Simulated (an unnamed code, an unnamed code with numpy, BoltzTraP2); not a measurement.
# BAs: band edges, effective masses and transport, part 2 of 2

How do electrons and holes move in BAs? Find the band edges, their curvature and the transport coefficients against doping.

unnamed code; DFT PBE, scalar-relativistic, plane waves, PAW.

So far, gap on the ground-state mesh (eV): step 2 (a first look on a coarse mesh) 1.28; step 3 (relaxing cell and atoms, k-mesh 10×10×10, smearing width 0.02 eV) 1.20; step 8 (k-mesh 10×10×10, smearing width 0.01 eV, other band count) 1.20.

**9. Transport from the interpolated bands**

The bands are interpolated by star functions and summed on a fine mesh. With rigid bands and one relaxation time τ, the Seebeck coefficient is free of τ and the conductivities scale with it.

This step: DFT PBE, scalar-relativistic, plane waves, PAW (unnamed code with numpy post-processing).

Numbers from this step:

| Quantity | Value |
| --- | --- |
| hole density-of-states mass at 300 K | 0.837 m_e, all valleys |
| electron density-of-states mass at 300 K | 1.19 m_e, all valleys; rough where light |
| gap used | 1.204 eV |

Rigid bands, constant relaxation time; rows that the mesh does not resolve are left out; x, y and z agree. Transport, by row, the first 40 of 48 rows:

| T (K) | doping (cm^-3, + holes) | mu - E_VBM (eV) | S x (uV/K) | sigma/tau x (1/(Ω m s)) | kappa_e/tau x (W/(m K s)) | S² sigma/tau x (W/(m K² s)) | R_H, B along z (cm³/C) | Lorenz number (1e-8 V²/K²) | conductivity mass (m_e) | minority/majority carriers | mean S with tau ~ 1/DOS (uV/K) |
| --- | --- | --- | --- | --- | --- | --- | --- | --- | --- | --- | --- |
| 300 | -1.00e21 | 1.469 | -41.5 | 7.62e19 | 5.51e14 | 1.31e11 | -0.00472 | 2.41 | 0.37 | 4.00e-27 | -13.2 |
| 300 | -3.00e20 | 1.327 | -81.5 | 2.55e19 | 1.68e14 | 1.69e11 | -0.0177 | 2.2 | 0.332 | 3.30e-24 | -52.2 |
| 300 | -1.00e20 | 1.257 | -146.3 | 8.78e18 | 5.28e13 | 1.88e11 | -0.054 | 2 | 0.321 | 1.50e-22 | -109.8 |
| 300 | -3.00e19 | 1.209 | -237.7 | 2.66e18 | 1.50e13 | 1.51e11 | -0.18 | 1.87 | 0.317 | 3.10e-21 | -197.5 |
| 300 | -1.00e19 | 1.176 | -328.8 | 8.91e17 | 4.87e12 | 9.63e10 | -0.542 | 1.82 | 0.316 | 3.40e-20 | -287.3 |
| 300 | -3.00e18 | 1.143 | -431.4 | 2.67e17 | 1.45e12 | 4.98e10 | -1.81 | 1.8 | 0.316 | 4.00e-19 | -389.4 |
| 300 | -1.00e18 | 1.114 | -525.7 | 8.92e16 | 4.81e11 | 2.46e10 | -5.41 | 1.8 | 0.316 | 3.70e-18 | -483.5 |
| 300 | -1.00e17 | 1.054 | -724 | 8.92e15 | 4.81e10 | 4.67e9 | -54.1 | 1.8 | 0.316 | 3.70e-16 | -681.7 |
| 300 | 1.00e17 | 0.1359 | 700.1 | 9.97e15 | 6.12e10 | 4.89e9 | 56.4 | 2.05 | 0.283 | 3.70e-16 | 611 |
| 300 | 1.00e18 | 0.076 | 502.3 | 9.98e16 | 6.12e11 | 2.52e10 | 5.63 | 2.04 | 0.282 | 3.60e-18 | 413.4 |
| 300 | 3.00e18 | 0.0468 | 408.8 | 3.00e17 | 1.83e12 | 5.01e10 | 1.87 | 2.03 | 0.282 | 3.90e-19 | 320.6 |
| 300 | 1.00e19 | 0.013 | 308.9 | 1.00e18 | 6.04e12 | 9.58e10 | 0.553 | 2 | 0.281 | 3.20e-20 | 223.6 |
| 300 | 3.00e19 | -0.022 | 223 | 3.03e18 | 1.75e13 | 1.51e11 | 0.179 | 1.93 | 0.279 | 2.70e-21 | 149.7 |
| 300 | 1.00e20 | -0.072 | 134.8 | 1.00e19 | 5.68e13 | 1.82e11 | 0.0506 | 1.89 | 0.282 | 1.20e-22 | 99.1 |
| 300 | 3.00e20 | -0.1511 | 65.5 | 2.84e19 | 1.86e14 | 1.22e11 | 0.0158 | 2.18 | 0.298 | 1.90e-24 | 47 |
| 300 | 1.00e21 | -0.3321 | 31.1 | 8.29e19 | 5.88e14 | 8.01e10 | 0.0047 | 2.36 | 0.34 | 5.10e-28 | 15.5 |
| 600 | -1.00e21 | 1.457 | -82.8 | 7.51e19 | 1.04e15 | 5.15e11 | -0.00461 | 2.3 | 0.375 | 3.90e-14 | -40.2 |
| 600 | -3.00e20 | 1.308 | -145.9 | 2.46e19 | 3.04e14 | 5.23e11 | -0.0172 | 2.07 | 0.344 | 2.30e-12 | -99.6 |
| 600 | -1.00e20 | 1.22 | -226.2 | 8.42e18 | 9.76e13 | 4.31e11 | -0.0526 | 1.93 | 0.335 | 3.80e-11 | -178 |
| 600 | -3.00e19 | 1.147 | -324.7 | 2.55e18 | 2.87e13 | 2.69e11 | -0.177 | 1.87 | 0.331 | 5.30e-10 | -275.5 |
| 600 | -1.00e19 | 1.086 | -417.8 | 8.53e17 | 9.49e12 | 1.49e11 | -0.53 | 1.85 | 0.33 | 5.10e-9 | -368.3 |
| 600 | -3.00e18 | 1.023 | -521 | 2.56e17 | 2.84e12 | 6.95e10 | -1.77 | 1.85 | 0.33 | 5.70e-8 | -471.3 |
| 600 | -1.00e18 | 0.9659 | -615.5 | 8.54e16 | 9.46e11 | 3.24e10 | -5.31 | 1.85 | 0.33 | 5.20e-7 | -565.8 |
| 600 | -1.00e17 | 0.8467 | -813.7 | 8.54e15 | 9.64e10 | 5.66e9 | -53.1 | 1.88 | 0.33 | 5.20e-5 | -764 |
| 600 | 1.00e17 | 0.3368 | 790 | 9.69e15 | 1.01e11 | 6.05e9 | 50.9 | 1.74 | 0.291 | 5.20e-5 | 729.8 |
| 600 | 1.00e18 | 0.2176 | 591.8 | 9.69e16 | 9.95e11 | 3.39e10 | 5.09 | 1.71 | 0.291 | 5.20e-7 | 531.8 |
| 600 | 3.00e18 | 0.1604 | 497.3 | 2.91e17 | 2.99e12 | 7.19e10 | 1.7 | 1.71 | 0.291 | 5.70e-8 | 437.8 |
| 600 | 1.00e19 | 0.0966 | 394.2 | 9.68e17 | 9.96e12 | 1.50e11 | 0.507 | 1.71 | 0.291 | 5.00e-9 | 336.4 |
| 600 | 3.00e19 | 0.0356 | 301.2 | 2.90e18 | 3.00e13 | 2.63e11 | 0.168 | 1.73 | 0.292 | 5.10e-10 | 247.8 |
| 600 | 1.00e20 | -0.041 | 202.4 | 9.53e18 | 1.02e14 | 3.90e11 | 0.0492 | 1.79 | 0.296 | 3.50e-11 | 160.3 |
| 600 | 3.00e20 | -0.1378 | 120.8 | 2.74e19 | 3.27e14 | 4.00e11 | 0.0158 | 1.98 | 0.308 | 1.80e-12 | 88.5 |
| 600 | 1.00e21 | -0.3251 | 60.8 | 8.17e19 | 1.12e15 | 3.02e11 | 0.0047 | 2.28 | 0.345 | 1.40e-14 | 33.6 |
| 900 | -1.00e21 | 1.438 | -119.7 | 7.38e19 | 1.47e15 | 1.06e12 | -0.00448 | 2.21 | 0.382 | 1.20e-9 | -69 |
| 900 | -3.00e20 | 1.273 | -195.7 | 2.36e19 | 4.35e14 | 9.04e11 | -0.0164 | 2.05 | 0.358 | 3.30e-8 | -139.7 |
| 900 | -1.00e20 | 1.165 | -281 | 8.05e18 | 1.42e14 | 6.36e11 | -0.0506 | 1.97 | 0.35 | 4.10e-7 | -224.2 |
| 900 | -3.00e19 | 1.062 | -381.4 | 2.44e18 | 4.24e13 | 3.54e11 | -0.17 | 1.93 | 0.347 | 5.10e-6 | -324.3 |
| 900 | -1.00e19 | 0.9746 | -475 | 8.14e17 | 1.42e13 | 1.84e11 | -0.511 | 1.94 | 0.346 | 4.70e-5 | -417.7 |
| 900 | -3.00e18 | 0.8804 | -577.4 | 2.45e17 | 4.64e12 | 8.15e10 | -1.7 | 2.11 | 0.346 | 5.30e-4 | -519.8 |
| 900 | -1.00e18 | 0.7953 | -663.2 | 8.23e16 | 2.66e12 | 3.62e10 | -5 | 3.59 | 0.344 | 0.0047 | -602.8 |
| 900 | -1.00e17 | 0.6397 | -439.8 | 1.43e16 | 7.38e12 | 2.76e9 | -15.2 | 57.4 | - | 0.26 | -295.3 |

Mean of the diagonal. Seebeck coefficient against p-type doping:

| p-type doping (cm^-3) | 300 K (μV/K) | 600 K (μV/K) | 900 K (μV/K) |
| --- | --- | --- | --- |
| 1.0e17 | 700 | 790 | 482 |
| 1.0e18 | 502 | 592 | 633 |
| 3.0e18 | 409 | 497 | 546 |
| 1.0e19 | 309 | 394 | 443 |
| 3.0e19 | 223 | 301 | 349 |
| 1.0e20 | 135 | 202 | 248 |
| 3.0e20 | 65.5 | 121 | 163 |
| 1.0e21 | 31.1 | 60.8 | 88.6 |

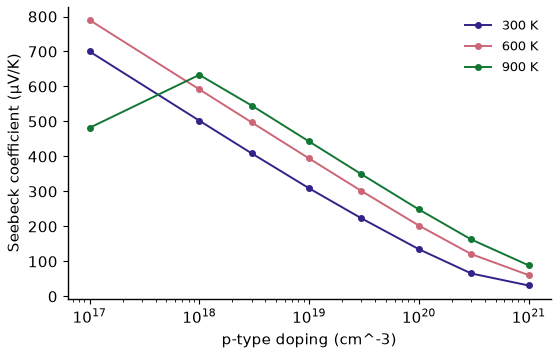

Seebeck coefficient against p-type doping.

Table of density of states by energy, zero at the valence-band maximum; read off at these points:

| energy (eV) | density of states (states/eV/cell) |
| --- | --- |
| -1.500 | 0.575 |
| -1.400 | 0.528 |
| -1.250 | 0.411 |
| -1.000 | 0.346 |
| -0.750 | 0.256 |
| -0.500 | 0.15 |
| -0.250 | 0.113 |
| 0.000 | 0.004 |
| 0.250 | 0 |
| 0.500 | 0 |
| 0.750 | 0 |
| 1.000 | 0 |
| 1.250 | 0.0570 |
| 1.500 | 0.219 |
| 1.750 | 0.323 |
| 2.000 | 0.38 |
| 2.250 | 0.524 |
| 2.500 | 0.57 |
| 2.600 | 0.743 |
| 2.660 | 0.82 |

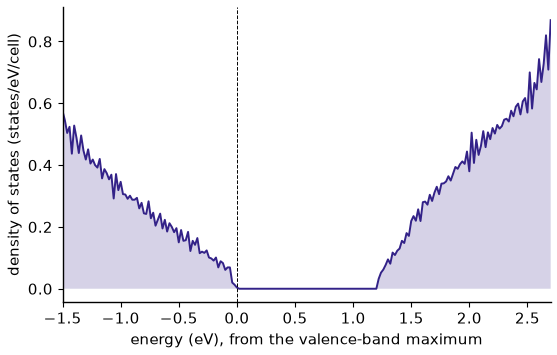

Density of states, plotted against energy.

The hot, lightly doped rows show conduction by both carriers. Its onset is set by the gap, which a semilocal level does not get right.

Settings: bands on 24×24×24 points, 2526 star functions (5 a point), sums on 120×120×120; no shift of the gap.

The thermal density-of-states mass of electrons, 1.2 mₑ, agrees with 1.2 mₑ from the curvature and the valley count.

**10. The same bands in BoltzTraP2**

A public code on the same bands checks the own sums.

This step: DFT PBE, scalar-relativistic, plane waves, PAW; rigid bands, constant relaxation time (BoltzTraP2 26.3.1).

Started as:

```
$ btp2 -vv -n 2 interpolate -m 10 -e -0.2 -E 0.2 boltztrap.boltztrap
$ btp2 -vv -n 2 integrate interpolation.bt2 300:801:250
```

The job ended after 7.9 s (2 threads of AMD EPYC 9R45, shared host; peak memory 1.4 GiB).

Resolved: 1.6 or more steps of the interpolation mesh to the thermal or Fermi wavevector, and some 400 points in the thermal shell; interpolated between the rows of .condtens and .halltens to the stated doping; x, y and z agree. Transport, by row:

| T (K) | doping (cm^-3, + holes) | mu - E_VBM (eV) | S x (uV/K) | sigma/tau x (1/(Ω m s)) | kappa_e/tau x (W/(m K s)) | R_H xyz, B along z (cm³/C) | resolved by the mesh |
| --- | --- | --- | --- | --- | --- | --- | --- |
| 300 | -1.00e21 | 1.469 | -40.4 | 7.53e19 | 5.59e14 | -0.0048 | yes |
| 300 | -3.00e20 | 1.327 | -81.3 | 2.55e19 | 1.69e14 | -0.0177 | no |
| 300 | -1.00e20 | 1.257 | -146.9 | 8.81e18 | 5.32e13 | -0.0537 | no |
| 300 | -3.00e19 | 1.21 | -236.9 | 2.70e18 | 1.52e13 | -0.178 | yes |
| 300 | -1.00e19 | 1.177 | -327.6 | 9.06e17 | 4.97e12 | -0.532 | yes |
| 300 | -1.00e18 | 1.115 | -524.3 | 9.09e16 | 4.90e11 | -5.3 | yes |
| 300 | 1.00e18 | 0.0761 | 500.6 | 1.00e17 | 6.22e11 | 5.67 | no |
| 300 | 1.00e19 | 0.0131 | 308.2 | 1.01e18 | 6.07e12 | 0.562 | no |
| 300 | 3.00e19 | -0.0221 | 222.8 | 3.04e18 | 1.74e13 | 0.182 | no |
| 300 | 1.00e20 | -0.0718 | 134 | 9.96e18 | 5.68e13 | 0.0513 | no |
| 300 | 3.00e20 | -0.1508 | 63.4 | 2.81e19 | 1.85e14 | 0.0161 | no |
| 300 | 1.00e21 | -0.3323 | 34.4 | 8.12e19 | 5.98e14 | 0.0044 | yes |
| 550 | -1.00e21 | 1.46 | -76.1 | 7.51e19 | 9.63e14 | -0.00464 | yes |
| 550 | -3.00e20 | 1.312 | -136.5 | 2.48e19 | 2.82e14 | -0.0172 | yes |
| 550 | -1.00e20 | 1.228 | -215.4 | 8.52e18 | 9.02e13 | -0.0527 | yes |
| 550 | -3.00e19 | 1.159 | -313.1 | 2.59e18 | 2.65e13 | -0.176 | yes |
| 550 | -1.00e19 | 1.104 | -405.9 | 8.66e17 | 8.77e12 | -0.529 | yes |
| 550 | -1.00e18 | 0.9929 | -603.5 | 8.67e16 | 8.72e11 | -5.3 | yes |
| 550 | 1.00e18 | 0.1924 | 580.7 | 9.75e16 | 9.23e11 | 5.21 | yes |
| 550 | 1.00e19 | 0.0812 | 383.3 | 9.73e17 | 9.24e12 | 0.518 | yes |
| 550 | 3.00e19 | 0.0247 | 290.7 | 2.91e18 | 2.78e13 | 0.171 | yes |
| 550 | 1.00e20 | -0.0472 | 192.8 | 9.56e18 | 9.43e13 | 0.0499 | yes |
| 550 | 3.00e20 | -0.1406 | 112.7 | 2.74e19 | 3.03e14 | 0.016 | yes |
| 550 | 1.00e21 | -0.3267 | 56.2 | 8.14e19 | 1.03e15 | 0.00468 | yes |
| 800 | -1.00e21 | 1.446 | -108 | 7.42e19 | 1.33e15 | -0.00452 | yes |
| 800 | -3.00e20 | 1.286 | -180.4 | 2.39e19 | 3.92e14 | -0.0167 | yes |
| 800 | -1.00e20 | 1.185 | -264.5 | 8.19e18 | 1.28e14 | -0.0512 | yes |
| 800 | -3.00e19 | 1.093 | -364.3 | 2.48e18 | 3.79e13 | -0.172 | yes |
| 800 | -1.00e19 | 1.014 | -457.8 | 8.30e17 | 1.26e13 | -0.516 | yes |
| 800 | -1.00e18 | 0.8542 | -654.6 | 8.31e16 | 1.38e12 | -5.15 | yes |
| 800 | 1.00e18 | 0.3244 | 625.3 | 9.36e16 | 1.38e12 | 5.01 | yes |
| 800 | 1.00e19 | 0.1641 | 428.2 | 9.34e17 | 1.28e13 | 0.501 | yes |
| 800 | 3.00e19 | 0.0847 | 334.6 | 2.79e18 | 3.86e13 | 0.166 | yes |
| 800 | 1.00e20 | -0.0109 | 234.4 | 9.19e18 | 1.31e14 | 0.0491 | yes |
| 800 | 3.00e20 | -0.1219 | 149.9 | 2.66e19 | 4.10e14 | 0.016 | yes |
| 800 | 1.00e21 | -0.3178 | 79.7 | 8.05e19 | 1.41e15 | 0.00471 | yes |

Where its mesh resolves the carriers it lies within 4 µV/K of the own sums, in the mean over directions.

**11. Outcome**

| Property | Result |
| --- | --- |
| gap | 1.204 eV, indirect |
| valence-band maximum | Γ |
| conduction-band minimum | Γ–X at 0.80 |
| electron masses (mₑ) | 0.216, 0.216, 1.09 |
| electron valleys | 6 |
| hole masses along [100], from the top branch down (mₑ) | 0.237, 0.237, 0.213 |
| hole masses along [111], from the top branch down (mₑ) | 0.569, 0.569, 0.104 |
| Seebeck coefficient at 300 K, n-type 1e19 cm⁻³ (x, y, z) | -329, -329, -329 µV/K |
| Seebeck coefficient at 300 K, p-type 1e19 cm⁻³ (x, y, z) | 309, 309, 309 µV/K |

In words: BAs has an indirect gap of 1.20 eV at this level, from Γ to Γ–X at 0.80, with conductivity masses of 0.29 mₑ (from the curvature) for electrons and 0.28 mₑ (thermal average) for holes. The conduction valley is strongly anisotropic: its heaviest mass is 5.0 times its lightest. The valence top is 3-fold degenerate, so holes have several branches whose masses depend on direction. Spin–orbit coupling, left out here, would split a branch off, which lowers the hole density of states and the p-type Seebeck coefficient. At 1e20 cm⁻³ and 300 K the power factor over τ is about equal for electrons and holes. At low doping and high temperature, carriers excited across this gap cut the Seebeck coefficient and raise the Lorenz number. BoltzTraP2 and the finer own interpolation differ by 1 µV/K in the median over 5 shared points, 3 at most. Between 1e17 and 1e18 cm⁻³ the Seebeck coefficient of holes falls by 198 µV/K, the (k/e) ln 10 = 198 µV/K a decade of a non-degenerate gas. Semilocal functionals usually give gaps that are too small, and light masses that are too light along with them. Spin–orbit coupling is left out, which can shift and split bands of the heavier elements.

Calculation against experiment:

| quantity | measured | PBE |
| --- | --- | --- |
| band gap (direct gap) (eV) | 4.12 | 3.26 (-0.86 eV) |

Measured values from arxiv:1911.04914 (2019).

**Verdict.** The band gap is off by -0.86 eV: a clear miss. Local and semilocal functionals usually give gaps below the measured ones. An optical gap can lie under the band gap by the exciton's binding. Zero-point and thermal motion shift the measured gap.

[Launcher and loader lines and one remark on files are left out of these logs.]

[Logs are printed without paths, hosts, clocks, repeated set-up lines and the standing remarks that a program may print on its own settings, such as how far it seeks lower states.]

[Hosts, paths, dates, database ids (printed as entryN), source tags and the programs' standing remarks are cut or masked in the printed files.]
